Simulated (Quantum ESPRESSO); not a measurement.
# Mg K edge of MgO (Periclase, Fm-3m): cell size and cost

How large a supercell does the Mg K edge of MgO (Periclase, Fm-3m) need, and what does it cost? The absorber has 6 O at 2.11 Å (octahedral, site symmetry m-3m).

The runs were made apart and are set side by side; the one with the holes farthest apart serves as the reference. All curves get a further Gaussian of 1.5 eV full width, so that line shapes and meshes matter less.

The database entry behind the starting cell differs from later determinations by our own check (about 0.1 % long), so it need not match the best structure at ambient conditions.

**1. Cost and result by level**

| run | hole distance (Å) | k mesh | core time | raw zero (eV) | zero less the added terms (eV) | r.m.s. from the reference after the best shift (%) |
| --- | --- | --- | --- | --- | --- | --- |
| XSpectra PBE, 16 atoms | 6.0 | 5×5×5 | 12 min | 1315.7 | 1302.7 | 3 |
| XSpectra PBE, 26 atoms | 6.7 | 4×4×4 | 26 min | 1316.0 | 1303.0 | - |

Times are from shared hosts. The zero: total-energy differences plus the lowest empty eigenvalue of the charged cell, less 13.0 eV, the free-atom term for the hole's spin; uncertain by a few eV.

| E (eV) | XSpectra PBE, 16 atoms | XSpectra PBE, 26 atoms |
| --- | --- | --- |
| -2.0 | 0.05 | 0.05 |
| -0.5 | 0.08 | 0.08 |
| 1.0 | 0.15 | 0.18 |
| 2.5 | 0.52 | 0.75 |
| 4.0 | 1.38 | 1.55 |
| 5.5 | 1.35 | 1.18 |
| 7.0 | 1.15 | 1.32 |
| 8.5 | 1.67 | 1.69 |
| 10.0 | 1.85 | 1.88 |
| 11.5 | 1.70 | 1.49 |
| 13.0 | 0.99 | 0.88 |
| 14.5 | 0.67 | 0.60 |
| 16.0 | 0.57 | 0.52 |
| 17.5 | 0.57 | 0.55 |
| 19.0 | 0.64 | 0.65 |
| 20.5 | 0.70 | 0.73 |
| 22.0 | 0.72 | 0.73 |
| 23.5 | 0.70 | 0.67 |
| 25.0 | 0.61 | 0.57 |
| 26.5 | 0.50 | 0.46 |
| 28.0 | 0.44 | 0.42 |
| 29.5 | 0.41 | 0.40 |
| 31.0 | 0.39 | 0.39 |

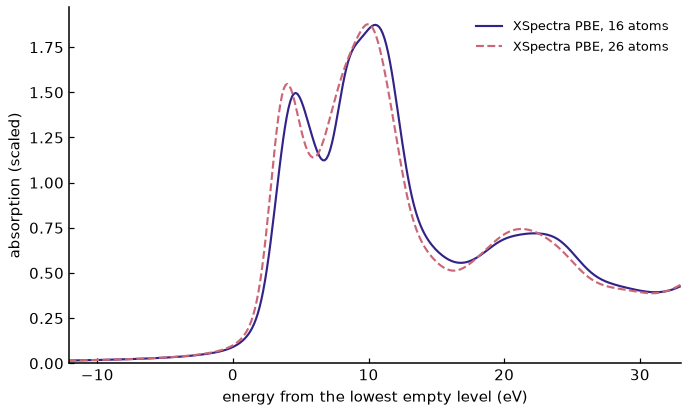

The spectra after the common broadening.

**2. Reading**

The smallest cell differs from the reference by 3 % r.m.s. after a shift of 0.4 eV at 0.48 of its cost, so it already gives the shape. Its highest intensity below 16 eV lies at 10.5 eV against 9.9 eV. Whether the reference itself is converged wasn't tested.

 Lifetime broadening is put in by hand, and intensities beyond about 20 eV depend on it. Some cells keep the holes under 6.5 Å apart, so shapes are probably not fully converged. The structures are entries of the Crystallography Open Database, used as given.

Figure made from data computed with Quantum ESPRESSO.

Wall times in the study that this comes from, which may hold more runs than are used here (PBE, MgO), on shared hosts:

| program | run | atoms | k-mesh | cutoff | core hole | hardware | wall time |
| --- | --- | --- | --- | --- | --- | --- | --- |
| Quantum ESPRESSO's pw.x | SCF | 2 | 11×11×11 | 47 Ry | – | 4 MPI ranks of Arm Neoverse V1 | 4.3 s |
| Quantum ESPRESSO's pw.x | SCF | 26 | 3×3×3 | 47 Ry | – | 4 MPI ranks of Arm Neoverse V1 | 3.5 min |
| Quantum ESPRESSO's ld1.x | pseudopotential | 26 | – | – | FCH | 1 thread of Arm Neoverse V1 | 0.75 s |
| Quantum ESPRESSO's pw.x | SCF | 26 | 3×3×3 | 47 Ry | FCH | 4 MPI ranks of Arm Neoverse V1 | 3.6 min |
| Quantum ESPRESSO's xspectra.x | absorption spectrum | 26 | 4×4×4 | 47 Ry | FCH | 4 MPI ranks of Arm Neoverse V1 | 2.8 min |
| Quantum ESPRESSO's pw.x | SCF | 26 | 3×3×3 | 47 Ry | XCH | 4 MPI ranks of Arm Neoverse V1 | 4 min |
| Quantum ESPRESSO's pw.x | SCF | 2 | 11×11×11 | 47 Ry | – | 4 MPI ranks of Intel Xeon Platinum 8375C at 2.90GHz (Ice Lake) | 4.1 s |
| Quantum ESPRESSO's pw.x | SCF | 16 | 4×4×4 | 47 Ry | – | 4 MPI ranks of Intel Xeon Platinum 8375C at 2.90GHz (Ice Lake) | 44 s |
| Quantum ESPRESSO's ld1.x | pseudopotential | 16 | – | – | FCH | 1 thread of Intel Xeon Platinum 8375C at 2.90GHz (Ice Lake) | 0.85 s |
| Quantum ESPRESSO's pw.x | SCF | 16 | 4×4×4 | 47 Ry | FCH | 4 MPI ranks of Intel Xeon Platinum 8375C at 2.90GHz (Ice Lake) | 86 s |
| Quantum ESPRESSO's xspectra.x | absorption spectrum | 16 | 5×5×5 | 47 Ry | FCH | 4 MPI ranks of Intel Xeon Platinum 8375C at 2.90GHz (Ice Lake) | 99 s |
| Quantum ESPRESSO's pw.x | SCF | 16 | 4×4×4 | 47 Ry | XCH | 4 MPI ranks of Intel Xeon Platinum 8375C at 2.90GHz (Ice Lake) | 36 s |

Each time is that of one step. Some steps read the files of earlier runs, which need not all be listed here.

[Hosts, paths, dates, database ids (printed as entryN), source tags and the programs' standing remarks are cut or masked in the printed files.]

[This study's Quantum ESPRESSO runs used version 7.5.]
